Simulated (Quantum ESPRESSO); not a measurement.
## Fe3Ge: orders under volume: volume 0.92, ferro ++++++

Quantum ESPRESSO 7.5; PBE; plane waves with GBRV 1.5 PBE potentials, no spin-orbit coupling.

All lengths scale alike; the factor is that of the volume. Atoms keep their fractional places. Seeded atoms are those given a starting moment.

Input file pw.in:

```
&CONTROL
  calculation = 'scf'
  prefix = 'pwscf'
  outdir = './tmp'
  pseudo_dir = './pseudo'
  disk_io = 'nowf'
  tprnfor = .true.
  tstress = .true.
/
&SYSTEM
  ibrav = 0
  celldm(1) = 8
  nat = 8
  ntyp = 2
  ecutwfc = 40
  ecutrho = 280
  nbnd = 85
  occupations = 'smearing'
  smearing = 'fd'
  degauss = 0.00367493
  nspin = 2
  starting_magnetization(1) = 0.175
  starting_magnetization(2) = 0
/
&ELECTRONS
  conv_thr = 1.6d-08
  electron_maxstep = 150
  mixing_beta = 0.3
/
ATOMIC_SPECIES
Fe     55.8450 fe_pbe_v1.5.uspp.F.UPF
Ge     72.6300 ge_pbe_v1.4.uspp.F.UPF
CELL_PARAMETERS alat
   1.1875302684878    0.0000000000000    0.0000000000000
  -0.5937651342427    1.0284313802815    0.0000000000000
   0.0000000000000    0.0000000000000    0.9699657174609
ATOMIC_POSITIONS crystal
Fe      0.8390000000    0.6780000000    0.2500000000
Fe      0.1610000000    0.8390000000    0.7500000000
Fe      0.3220000000    0.1610000000    0.2500000000
Fe      0.1610000000    0.3220000000    0.7500000000
Fe      0.8390000000    0.1610000000    0.2500000000
Fe      0.6780000000    0.8390000000    0.7500000000
Ge      0.3333333333    0.6666666667    0.2500000000
Ge      0.6666666667    0.3333333333    0.7500000000
K_POINTS automatic
6 6 6 0 0 0
```

On the command line:

```sh
OMP_NUM_THREADS=1 mpirun -n 4 pw.x -nk 4 -in pw.in > pw.out
```

Q: Predict the spin moment in the atom's sphere.

The site moments add up to 12.32 μB, near the cell's 12.30 μB; the space between the atoms is polarised against them. Symmetry leaves 2 kinds of site among the 8 atoms, and equivalent atoms carry values of equal size.

Spin moment in the atom's sphere by atom:

```tsv
atom	spin moment in the atom's sphere (μB)
Fe1	2.09
Fe2	2.09
Fe3	2.09
Fe4	2.09
Fe5	2.09
Fe6	2.09
Ge7	-0.10
Ge8	-0.10
```

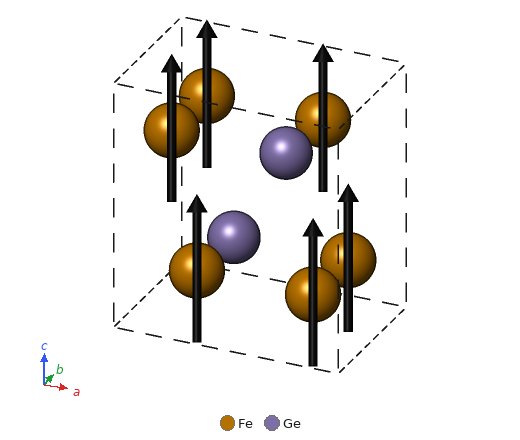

Spin moment in the atom's sphere as arrows, the longest 2.09 μB. Up and down stand for the sign. Arrows give size and sign along the axis of quantisation, drawn up and down the page.

Read from the output:

```
magnetization          : 12.30 μB
absolute magnetization : 13.18 μB
final state            : ferromagnetic
```

The run (Quantum ESPRESSO's pw.x, SCF, PBE, spin-polarised, Fe3Ge, 8 atoms, k-mesh 6×6×6, cutoff 544.2 eV) took 87 s on 4 MPI ranks of Arm Neoverse V1, shared host.

[Logs and program files are shortened in this print: banners, set-up blocks, solver, clock and traceback lines can be left out without a mark of their own.]

[Logs are printed without paths, hosts, clocks, repeated set-up lines and the standing remarks that a program may print on its own settings, such as how far it seeks lower states.]

[Hosts, paths, dates, database ids (printed as entryN), source tags and the programs' standing remarks are cut or masked in the printed files.]

[Where a cell is said to come from a database of computed structures, the database is the Materials Project.]
